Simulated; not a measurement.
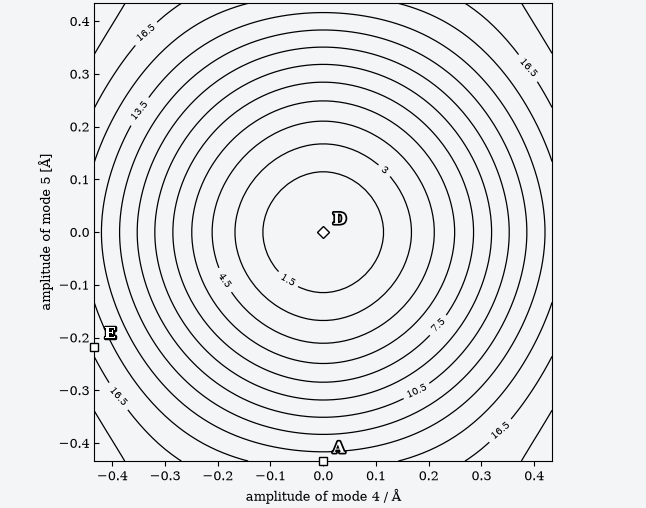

BN (R3m, No. 160; 4 atoms in the cell). The energy is mapped over two normal modes frozen in (zone-centre modes of the 4-atom cell of this scan, which folds in the wave vector (1/2, 1/2, 1/2) of the primitive cell). The first coordinate is: amplitude of mode 4 (35 cm⁻¹), largest displacement; the second: amplitude of mode 5 (35 cm⁻¹), largest displacement. Nothing is relaxed (the cell and all other modes fixed). Grid: 5 × 5 points; 11 points were computed and 14 follow by symmetry. Points are written as (first, second). Energies: meV per cell, counted from the lowest grid point. Theory: DFT PBEsol, scalar-relativistic, plane waves, PAW. Settings: cutoff 520 eV, k-mesh 12×12×10 in the order of the run's cell vectors, gaussian smearing 0.05 eV, no spin polarisation.

The picture shows contour lines labelled in meV, lettered points. Between grid points the surface is interpolated.

**Is A the lowest point of the computed grid?**

No. A lies 14.3 meV above the lowest grid point, which is at (0.000 Å, 0.000 Å).

**Rank the lettered points by energy, lowest first.**

D (0.0 meV), A (14.3 meV), E (16.2 meV).

PAW datasets: the set soft_1.

Timing: the run behind this (4 atoms in its input) took 18 min of wall time on one thread of Arm Neoverse N1. The command was `dft run input.yaml --threads 1 --pin off --max-ram 2048MiB --backend cpu --events-out ev --progress --plain --runs-dir out`. The host was shared with other jobs. The program was a development build.
